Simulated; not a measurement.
# C2H6Cl2HfSe2: one molecule under many settings

Aim: run C2H6Cl2HfSe2 under a spread of inputs, and see what each costs and gives.

The runs use an electronic-structure code, Gaussian basis; the settings change from run to run.

## 1. The geometry

The structure was relaxed beforehand with PBE0-D4 in a triple-zeta def2 set. Hf takes a core potential in def2 sets; no spin-orbit term is included.

13 atoms, charge 0, spin multiplicity 1.

Atoms are counted from 1 here; the program's logs count them from 0.

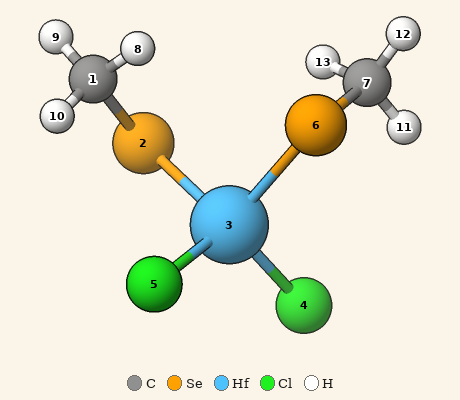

The geometry (carbon grey, selenium orange, hafnium blue, chlorine green, hydrogen white); atoms are numbered from 1 in the order of the file.

Coordinates:

```
C     1.81102   -0.71021    1.52907
Se    1.73725   -0.93023   -0.42911
Hf    0.53548    1.25194   -0.93346
Cl    0.18239    1.26586   -3.23717
Cl    1.66378    3.06003    0.01016
Se   -1.66895    1.08062    0.31981
C    -2.33916   -0.52520   -0.60809
H     0.80637   -0.58264    1.92662
H     2.25521   -1.62377    1.91920
H     2.43745    0.14101    1.78560
H    -2.54008   -0.29469   -1.65160
H    -3.26517   -0.79943   -0.10682
H    -1.61559   -1.33328   -0.52421
```

## 2. r2SCAN50/def2-TZVPD

Set apart from the defaults: finite nuclei.

The input, in.yaml:

```yaml
crystal:
  periodic: [false, false, false]
  atoms:
    - {symbol: C, position_ang: [1.811024, -0.710207, 1.529066]}
    - {symbol: Se, position_ang: [1.737252, -0.930232, -0.429107]}
    - {symbol: Hf, position_ang: [0.535476, 1.251942, -0.933455]}
    - {symbol: Cl, position_ang: [0.182394, 1.265857, -3.237169]}
    - {symbol: Cl, position_ang: [1.663781, 3.060028, 0.010162]}
    - {symbol: Se, position_ang: [-1.668953, 1.080619, 0.319809]}
    - {symbol: C, position_ang: [-2.339161, -0.525203, -0.608093]}
    - {symbol: H, position_ang: [0.806370, -0.582640, 1.926623]}
    - {symbol: H, position_ang: [2.255207, -1.623766, 1.919201]}
    - {symbol: H, position_ang: [2.437453, 0.141014, 1.785599]}
    - {symbol: H, position_ang: [-2.540078, -0.294695, -1.651600]}
    - {symbol: H, position_ang: [-3.265170, -0.799433, -0.106822]}
    - {symbol: H, position_ang: [-1.615594, -1.333283, -0.524205]}
basis:
  gaussian: {orbitals: def2-TZVPD, nuclear_model: gaussian}
hamiltonian: {xc: {name: r2SCAN50}}
```

On the command line:

```sh
$ dft run in.yaml --threads 4 --pin off --events-out ev --progress --plain --max-ram 66560MiB --backend cuda --devices 0, --max-vram 37GiB
```

What it wrote:

```text
Functional definition: r2SCAN50
  name "r2SCAN50"
  cite "Bursch, Neugebauer, Ehlert & Grimme, J. Chem. Phys. 156, 134105 (2022) doi:10.1063/5.0086040"
  cite "Furness, Kaplan, Ning, Perdew & Sun, J. Phys. Chem. Lett. 11, 8208 (2020) doi:10.1021/acs.jpclett.0c02405"
  cite "Furness, Kaplan, Ning, Perdew & Sun, J. Phys. Chem. Lett. 11, 9248 (2020) doi:10.1021/acs.jpclett.0c03077"
  parent r2scan
  parameter a = 0.5
  parameter k0 = 0.174
  parameter k1 = 0.065
  parameter a1 = 4.9479
  exchange = (1 - a)*r2scan_x(k0 = k0, k1 = k1, a1 = a1) + a*exact_x
  correlation = r2scan_c
2892 factors; their error is unknown
mean field evaluation 1: about -159218.3091 eV, gradient 4.7e1 eV
mean field evaluation 2: about -159216.1454 eV, gradient 5.4e1 eV
mean field evaluation 4: about -159223.5528 eV, gradient 3.4e0 eV
mean field evaluation 8: about -159223.5835 eV, gradient 3.9e-2 eV
mean field evaluation 16: about -159224.8678 eV, gradient 1.7e-4 eV
mean field -159224.86780951 eV, -5851.4059655078 hartree, gradient 8.7e-5 eV, S^2 0.000000; 0 other end points of the search recorded, 0 dependent functions left out
reference -159224.86783053 eV, -5851.4059662803 hartree; 66, 66 occupied and 311, 311 virtual orbitals, 2892 factors
Total energy: -159224.86783053 eV, -5851.4059662803 hartree
```

It took 6 s on 1 × H100 (card shared with other runs) with 4 threads of AMD EPYC 7R13, shared host.

## 3. revPBE/def2-SVPD

Options: charge +1, multiplicity 2, restricted open-shell orbitals, atoms shaken by 0.03 Å.

The input, in.yaml:

```yaml
crystal:
  periodic: [false, false, false]
  atoms:
    - {symbol: C, position_ang: [1.799071, -0.700793, 1.485253]}
    - {symbol: Se, position_ang: [1.750472, -0.906364, -0.421717]}
    - {symbol: Hf, position_ang: [0.544256, 1.249491, -0.904136]}
    - {symbol: Cl, position_ang: [0.177779, 1.200434, -3.249843]}
    - {symbol: Cl, position_ang: [1.679789, 3.075181, 0.004581]}
    - {symbol: Se, position_ang: [-1.664420, 1.114304, 0.307131]}
    - {symbol: C, position_ang: [-2.300384, -0.491135, -0.661865]}
    - {symbol: H, position_ang: [0.810651, -0.623766, 1.928837]}
    - {symbol: H, position_ang: [2.217628, -1.673776, 1.967282]}
    - {symbol: H, position_ang: [2.476721, 0.144930, 1.762302]}
    - {symbol: H, position_ang: [-2.583971, -0.269902, -1.662426]}
    - {symbol: H, position_ang: [-3.238541, -0.846508, -0.038927]}
    - {symbol: H, position_ang: [-1.616427, -1.325681, -0.552922]}
basis:
  gaussian: {orbitals: def2-SVPD}
total_charge: 1
magnetization: {spin_polarized: false, initial_magnetization: 1}
hamiltonian: {xc: {name: revPBE}}
```

On the command line:

```sh
$ dft run in.yaml --threads 4 --pin off --events-out ev --progress --plain --max-ram 66560MiB --backend cpu
```

What it wrote:

```text
Functional definition: revPBE
  name "revPBE"
  cite "Zhang & Yang, Phys. Rev. Lett. 80, 890 (1998) doi:10.1103/PhysRevLett.80.890"
  cite "Perdew, Burke & Ernzerhof, Phys. Rev. Lett. 77, 3865 (1996) doi:10.1103/PhysRevLett.77.3865"
  parameter kappa = 1.245
  parameter beta = 0.06672455060314922
  exchange = pbe_x(kappa = kappa, mu = beta*pi^2/3)
  correlation = pbe_c(beta = beta)
2496 factors; their error is unknown
mean field evaluation 1: about -159166.9759 eV, gradient 7.8e1 eV
mean field evaluation 2: about -159131.1007 eV, gradient 1.2e2 eV
mean field evaluation 4: about -159181.7471 eV, gradient 1.0e1 eV
mean field evaluation 8: about -159182.0508 eV, gradient 8.5e-1 eV
mean field evaluation 16: about -159181.9441 eV, gradient 8.9e-3 eV
mean field evaluation 32: about -158996.0953 eV, gradient 9.4e2 eV
mean field evaluation 64: about -159181.5415 eV, gradient 4.8e-5 eV
mean field -159181.94409806 eV, -5849.8285482066 hartree, gradient 4.3e-5 eV, S^2 0.750000; 10 other end points of the search recorded, 0 dependent functions left out
reference -159181.94420369 eV, -5849.8285520886 hartree; 66, 65 occupied and 193, 194 virtual orbitals, 2496 factors
Total energy: -159181.94420369 eV, -5849.8285520886 hartree
```

Wall time 34 s (4 threads of AMD EPYC 7R13, shared host).

## 4. RPA/def2-TZVPD

The input, in.yaml:

```yaml
crystal:
  periodic: [false, false, false]
  atoms:
    - {symbol: C, position_ang: [1.811024, -0.710207, 1.529066]}
    - {symbol: Se, position_ang: [1.737252, -0.930232, -0.429107]}
    - {symbol: Hf, position_ang: [0.535476, 1.251942, -0.933455]}
    - {symbol: Cl, position_ang: [0.182394, 1.265857, -3.237169]}
    - {symbol: Cl, position_ang: [1.663781, 3.060028, 0.010162]}
    - {symbol: Se, position_ang: [-1.668953, 1.080619, 0.319809]}
    - {symbol: C, position_ang: [-2.339161, -0.525203, -0.608093]}
    - {symbol: H, position_ang: [0.806370, -0.582640, 1.926623]}
    - {symbol: H, position_ang: [2.255207, -1.623766, 1.919201]}
    - {symbol: H, position_ang: [2.437453, 0.141014, 1.785599]}
    - {symbol: H, position_ang: [-2.540078, -0.294695, -1.651600]}
    - {symbol: H, position_ang: [-3.265170, -0.799433, -0.106822]}
    - {symbol: H, position_ang: [-1.615594, -1.333283, -0.524205]}
basis:
  gaussian: {orbitals: def2-TZVPD}
hamiltonian: {xc: {name: HSE06}}
correlation: {method: rpa}
```

On the command line:

```sh
$ dft run in.yaml --threads 4 --pin off --events-out ev --progress --plain --max-ram 66560MiB --backend cuda --devices 0, --max-vram 37GiB
```

What it wrote:

```text
Functional definition: HSE06
  name "HSE06"
  cite "Heyd, Scuseria & Ernzerhof, J. Chem. Phys. 118, 8207 (2003) doi:10.1063/1.1564060"
  cite "Krukau, Vydrov, Izmaylov & Scuseria, J. Chem. Phys. 125, 224106 (2006) doi:10.1063/1.2404663"
  cite "Heyd & Scuseria, J. Chem. Phys. 120, 7274 (2004) doi:10.1063/1.1668634"
  cite "Ernzerhof & Perdew, J. Chem. Phys. 109, 3313 (1998) doi:10.1063/1.476928"
  cite "Perdew, Burke & Ernzerhof, Phys. Rev. Lett. 77, 3865 (1996) doi:10.1103/PhysRevLett.77.3865"
  parent pbe
  parameter a = 0.25
  parameter omega = 0.11/bohr
  # The whole range is PBE's own exchange, as in plane waves. The composition of these papers is wPBEh.
  exchange = pbe_x - a*pbe_x_sr(omega) + a*exact_x_sr(omega)
  correlation = pbe_c
2564 factors; integrals over basis functions are off by at most 1.3e-3 eV
225 factors; integrals over basis functions are off by at most 5.9e-6 eV
mean field evaluation 1: about -159194.8598 eV, gradient 6.6e1 eV
mean field evaluation 2: about -159195.0328 eV, gradient 6.6e1 eV
mean field evaluation 4: about -159202.9573 eV, gradient 2.6e1 eV
mean field evaluation 8: about -159204.9998 eV, gradient 4.6e-1 eV
mean field evaluation 16: about -159205.0042 eV, gradient 6.7e-4 eV
mean field -159205.00421805 eV, -5850.6759919855 hartree, gradient 1.8e-6 eV, S^2 0.000000; 0 other end points of the search recorded, 0 dependent functions left out
30 core orbitals not correlated: weight in the atoms' cores, before any rotation towards them, 1.000 or more for the frozen orbitals, at most 0.000 for the correlated occupied ones
reference -159068.54774207 eV, -5845.6613089869 hartree; 36, 36 occupied and 311, 311 virtual orbitals, 2564 factors
Total energy: -159129.94039942 eV, -5847.9174475312 hartree
```

Run time: 7.5 s. Hardware: 1 × H100 (card shared with other runs) with 4 threads of AMD EPYC 7R13, shared host; peak host memory 2 GiB.

## 5. PBEsol/def2-TZVP

Edit in.yaml of step 4 so:

```diff
@@ -17,4 +17,4 @@
 basis:
-  gaussian: {orbitals: def2-TZVPD}
-hamiltonian: {xc: {name: HSE06}}
-correlation: {method: rpa}
+  gaussian: {orbitals: def2-TZVP}
+hamiltonian: {xc: {name: PBEsol}}
+output: {forces: true}
```

Same command.

What it wrote:

```text
Functional definition: PBEsol
  name "PBEsol"
  cite "Perdew et al., Phys. Rev. Lett. 100, 136406 (2008) doi:10.1103/PhysRevLett.100.136406"
  cite "Perdew, Burke & Ernzerhof, Phys. Rev. Lett. 77, 3865 (1996) doi:10.1103/PhysRevLett.77.3865"
  parent pbesol
  exchange = pbesol_x
  correlation = pbesol_c
2255 factors; their error is unknown
mean field evaluation 1: about -159047.5443 eV, gradient 8.2e1 eV
mean field evaluation 2: about -159013.5475 eV, gradient 1.3e2 eV
mean field evaluation 4: about -159059.8531 eV, gradient 3.3e1 eV
mean field evaluation 8: about -159062.8451 eV, gradient 3.0e-1 eV
mean field evaluation 16: about -159062.7622 eV, gradient 1.7e-3 eV
mean field -159062.76219243 eV, -5845.4486939593 hartree, gradient 4.9e-5 eV, S^2 0.000000; 0 other end points of the search recorded, 0 dependent functions left out
the calculation of the forces begins
reference -159062.76224310 eV, -5845.4486958214 hartree; 66, 66 occupied and 242, 242 virtual orbitals, 2255 factors
Total energy: -159062.76224310 eV, -5845.4486958214 hartree
Atom 0 at     1.811024    -0.710207     1.529066 Å, force    -0.004165    -0.007485    -0.240559 eV/Å
Atom 1 at     1.737252    -0.930232    -0.429107 Å, force    -0.030950     0.018057    -0.071801 eV/Å
Atom 2 at     0.535476     1.251942    -0.933455 Å, force     0.008131     0.020974    -0.014368 eV/Å
Atom 3 at     0.182394     1.265857    -3.237169 Å, force     0.004581    -0.013221     0.038810 eV/Å
Atom 4 at     1.663781     3.060028     0.010162 Å, force    -0.024367    -0.034508    -0.004754 eV/Å
Atom 5 at    -1.668953     1.080619     0.319809 Å, force     0.059493     0.047876     0.022268 eV/Å
Atom 6 at    -2.339161    -0.525203    -0.608093 Å, force     0.087423     0.206341     0.099153 eV/Å
Atom 7 at     0.806370    -0.582640     1.926623 Å, force    -0.334858     0.047520     0.115616 eV/Å
Atom 8 at     2.255207    -1.623766     1.919201 Å, force     0.144671    -0.298686     0.115949 eV/Å
Atom 9 at     2.437453     0.141014     1.785599 Å, force     0.197261     0.269502     0.072017 eV/Å
Atom 10 at    -2.540078    -0.294695    -1.651600 Å, force    -0.060266     0.080471    -0.331070 eV/Å
Atom 11 at    -3.265170    -0.799433    -0.106822 Å, force    -0.300040    -0.079818     0.168731 eV/Å
Atom 12 at    -1.615594    -1.333283    -0.524205 Å, force     0.253086    -0.257023     0.030008 eV/Å
Dipole moment:    -0.137698    -0.319754     0.238131 e Å
```

Run time: 3.5 s. Hardware: 1 × H100 (card shared with other runs) with 4 threads of AMD EPYC 7R13, shared host.

Largest force 0.362 eV/Å, dipole 2.03 D.

## 6. RPBE/x2c-TZVPPall

This run has unrestricted orbitals, atoms shaken by 0.15 Å, D3(BJ) dispersion, high accuracy.

The input, in.yaml:

```yaml
crystal:
  periodic: [false, false, false]
  atoms:
    - {symbol: C, position_ang: [1.831873, -0.742653, 1.604228]}
    - {symbol: Se, position_ang: [1.749268, -1.055179, -0.231654]}
    - {symbol: Hf, position_ang: [0.338279, 1.446932, -0.807330]}
    - {symbol: Cl, position_ang: [-0.008095, 1.240653, -3.295106]}
    - {symbol: Cl, position_ang: [1.681626, 3.152588, 0.027430]}
    - {symbol: Se, position_ang: [-1.856139, 0.872750, 0.284584]}
    - {symbol: C, position_ang: [-1.934003, -0.450381, -0.560707]}
    - {symbol: H, position_ang: [0.546640, -0.646077, 1.812519]}
    - {symbol: H, position_ang: [1.903554, -1.640943, 1.662018]}
    - {symbol: H, position_ang: [2.384189, 0.014561, 1.710013]}
    - {symbol: H, position_ang: [-2.590403, -0.431672, -1.423485]}
    - {symbol: H, position_ang: [-3.266200, -0.805192, 0.217854]}
    - {symbol: H, position_ang: [-1.323640, -1.261017, -0.881170]}
basis:
  gaussian: {orbitals: x2c-TZVPPall}
magnetization: {spin_polarized: true, initial_magnetization: 0}
hamiltonian: {xc: {name: RPBE}, dispersion: d3bj}
accuracy: high
output: {forces: true}
```

Same command.

What it wrote:

```text
Functional definition: RPBE
  name "RPBE"
  cite "Hammer, Hansen & Nørskov, Phys. Rev. B 59, 7413 (1999) doi:10.1103/PhysRevB.59.7413"
  cite "Perdew, Burke & Ernzerhof, Phys. Rev. Lett. 77, 3865 (1996) doi:10.1103/PhysRevLett.77.3865"
  parameter kappa = 0.804
  parameter beta = 0.06672455060314922
  exchange = rpbe_x(kappa = kappa, mu = beta*pi^2/3)
  correlation = pbe_c(beta = beta)
7008 factors; integrals over basis functions are off by at most 1.6e-7 eV
mean field evaluation 1: about -569881.4279 eV, gradient 7.1e1 eV
mean field evaluation 2: about -569640.8956 eV, gradient 2.2e2 eV
mean field evaluation 4: about -569883.5700 eV, gradient 6.6e1 eV
mean field evaluation 8: about -569902.6709 eV, gradient 1.1e0 eV
mean field evaluation 16: about -569902.6711 eV, gradient 3.2e-3 eV
mean field evaluation 32: about -569901.8509 eV, gradient 2.7e0 eV
mean field -569902.67112875 eV, -20943.5368700767 hartree, gradient 8.4e-8 eV, S^2 0.000000; 1 other end points of the search recorded, 0 dependent functions left out
the calculation of the forces begins
reference -569902.67113503 eV, -20943.5368703075 hartree; 96, 96 occupied and 327, 327 virtual orbitals, 7008 factors
Total energy: -569906.07203642 eV, -20943.6618511283 hartree
Relativity: scalar
Atom 0 at     1.831873    -0.742653     1.604228 Å, force   -10.414625     4.468349    -1.234972 eV/Å
Atom 1 at     1.749268    -1.055179    -0.231654 Å, force    -1.389097     2.391541    -4.793367 eV/Å
Atom 2 at     0.338279     1.446932    -0.807330 Å, force     1.513553    -2.328688    -1.910189 eV/Å
Atom 3 at    -0.008095     1.240653    -3.295106 Å, force     0.208320     0.253472     2.099197 eV/Å
Atom 4 at     1.681626     3.152588     0.027430 Å, force    -0.267467    -0.056763     0.055341 eV/Å
Atom 5 at    -1.856139     0.872750     0.284584 Å, force     2.745419    13.405693     7.979512 eV/Å
Atom 6 at    -1.934003    -0.450381    -0.560707 Å, force    -6.416656   -12.163385    -6.506680 eV/Å
Atom 7 at     0.546640    -0.646077     1.812519 Å, force     3.590546     0.516025     0.292785 eV/Å
Atom 8 at     1.903554    -1.640943     1.662018 Å, force     2.405148   -10.587903     3.320304 eV/Å
Atom 9 at     2.384189     0.014561     1.710013 Å, force     4.513410     5.451564     2.088806 eV/Å
Atom 10 at    -2.590403    -0.431672    -1.423485 Å, force    -0.256240     0.622516    -0.834254 eV/Å
Atom 11 at    -3.266200    -0.805192     0.217854 Å, force     2.419975    -1.083739    -1.591611 eV/Å
Atom 12 at    -1.323640    -1.261017    -0.881170 Å, force     1.347714    -0.888683     1.035128 eV/Å
Dipole moment:    -0.337407    -0.013547     0.382630 e Å
```

Wall time 15 s (1 × H100 (card shared with other runs) with 4 threads of AMD EPYC 7R13, shared host); peak host memory 1.8 GiB.

Largest force 15.841 eV/Å, dipole 2.45 D, ⟨S²⟩ 0.000.

## 7. HSE06/def2-SVPD

Set apart from the defaults: atoms shaken by 0.08 Å, a point charge of 1.00 e beside it.

The input, in.yaml:

```yaml
crystal:
  periodic: [false, false, false]
  atoms:
    - {symbol: C, position_ang: [1.848732, -0.761181, 1.606269]}
    - {symbol: Se, position_ang: [1.572774, -1.040075, -0.470970]}
    - {symbol: Hf, position_ang: [0.496131, 1.138200, -0.898156]}
    - {symbol: Cl, position_ang: [0.168530, 1.305220, -3.314956]}
    - {symbol: Cl, position_ang: [1.570207, 3.083197, 0.022098]}
    - {symbol: Se, position_ang: [-1.673476, 1.073806, 0.314456]}
    - {symbol: C, position_ang: [-2.409461, -0.543068, -0.622901]}
    - {symbol: H, position_ang: [0.919658, -0.602285, 1.836728]}
    - {symbol: H, position_ang: [2.311806, -1.502848, 1.858791]}
    - {symbol: H, position_ang: [2.460830, 0.367802, 1.773880]}
    - {symbol: H, position_ang: [-2.465142, -0.320904, -1.538533]}
    - {symbol: H, position_ang: [-3.202363, -0.714369, 0.038384]}
    - {symbol: H, position_ang: [-1.591323, -1.316535, -0.440177]}
basis:
  gaussian: {orbitals: def2-SVPD, point_charges: [{charge: 1.00, position_ang: [6.656, 0.908, 0.130]}]}
hamiltonian: {xc: {name: HSE06}}
output: {forces: true}
```

On the command line:

```sh
$ dft run in.yaml --threads 4 --pin off --events-out ev --progress --plain --max-ram 66560MiB --backend cpu
```

What it wrote:

```text
Functional definition: HSE06
  name "HSE06"
  cite "Heyd, Scuseria & Ernzerhof, J. Chem. Phys. 118, 8207 (2003) doi:10.1063/1.1564060"
  cite "Krukau, Vydrov, Izmaylov & Scuseria, J. Chem. Phys. 125, 224106 (2006) doi:10.1063/1.2404663"
  cite "Heyd & Scuseria, J. Chem. Phys. 120, 7274 (2004) doi:10.1063/1.1668634"
  cite "Ernzerhof & Perdew, J. Chem. Phys. 109, 3313 (1998) doi:10.1063/1.476928"
  cite "Perdew, Burke & Ernzerhof, Phys. Rev. Lett. 77, 3865 (1996) doi:10.1103/PhysRevLett.77.3865"
  parent pbe
  parameter a = 0.25
  parameter omega = 0.11/bohr
  # The whole range is PBE's own exchange, as in plane waves. The composition of these papers is wPBEh.
  exchange = pbe_x - a*pbe_x_sr(omega) + a*exact_x_sr(omega)
  correlation = pbe_c
2471 factors; integrals over basis functions are off by at most 1.0e-3 eV
229 factors; integrals over basis functions are off by at most 1.3e-6 eV
mean field evaluation 1: about -159166.7459 eV, gradient 5.9e1 eV
mean field evaluation 2: about -159152.2765 eV, gradient 8.9e1 eV
mean field evaluation 4: about -159175.0715 eV, gradient 1.1e1 eV
mean field evaluation 8: about -159175.4622 eV, gradient 5.2e-1 eV
mean field evaluation 16: about -159175.4629 eV, gradient 2.3e-4 eV
mean field -159175.46293957 eV, -5849.5903700255 hartree, gradient 4.5e-5 eV, S^2 0.000000; 0 other end points of the search recorded, 0 dependent functions left out
the calculation of the forces begins
reference -159175.46301771 eV, -5849.5903728968 hartree; 66, 66 occupied and 193, 193 virtual orbitals, 2471 factors
Total energy: -159175.46301771 eV, -5849.5903728968 hartree
Atom 0 at     1.848732    -0.761181     1.606269 Å, force     1.327455    11.817714    -6.268013 eV/Å
Atom 1 at     1.572774    -1.040075    -0.470970 Å, force     1.152527    -0.953086     1.282254 eV/Å
Atom 2 at     0.496131     1.138200    -0.898156 Å, force    -0.218485     2.055491    -1.627644 eV/Å
Atom 3 at     0.168530     1.305220    -3.314956 Å, force     0.149535    -0.221226     1.237776 eV/Å
Atom 4 at     1.570207     3.083197     0.022098 Å, force    -0.034091    -0.603596    -0.107288 eV/Å
Atom 5 at    -1.673476     1.073806     0.314456 Å, force    -0.229155     0.197484     0.171933 eV/Å
Atom 6 at    -2.409461    -0.543068    -0.622901 Å, force     4.304744    -1.942047     7.967589 eV/Å
Atom 7 at     0.919658    -0.602285     1.836728 Å, force    -5.687195     0.522610     2.256387 eV/Å
Atom 8 at     2.311806    -1.502848     1.858791 Å, force     5.468891    -8.872604     3.445467 eV/Å
Atom 9 at     2.460830     0.367802     1.773880 Å, force    -1.629695    -3.599305    -0.399033 eV/Å
Atom 10 at    -2.465142    -0.320904    -1.538533 Å, force    -1.418839     1.666321    -7.799282 eV/Å
Atom 11 at    -3.202363    -0.714369     0.038384 Å, force    -1.914869    -0.652862     0.248890 eV/Å
Atom 12 at    -1.591323    -1.316535    -0.440177 Å, force    -1.202665     0.572464    -0.370208 eV/Å
Dipole moment:    -0.660732    -0.556366     0.404066 e Å
```

It took 13 s on 4 threads of AMD EPYC 7R13, shared host; peak memory 1.4 GiB.

Largest force 13.443 eV/Å, dipole 4.58 D.

[end of part 1 of 2]
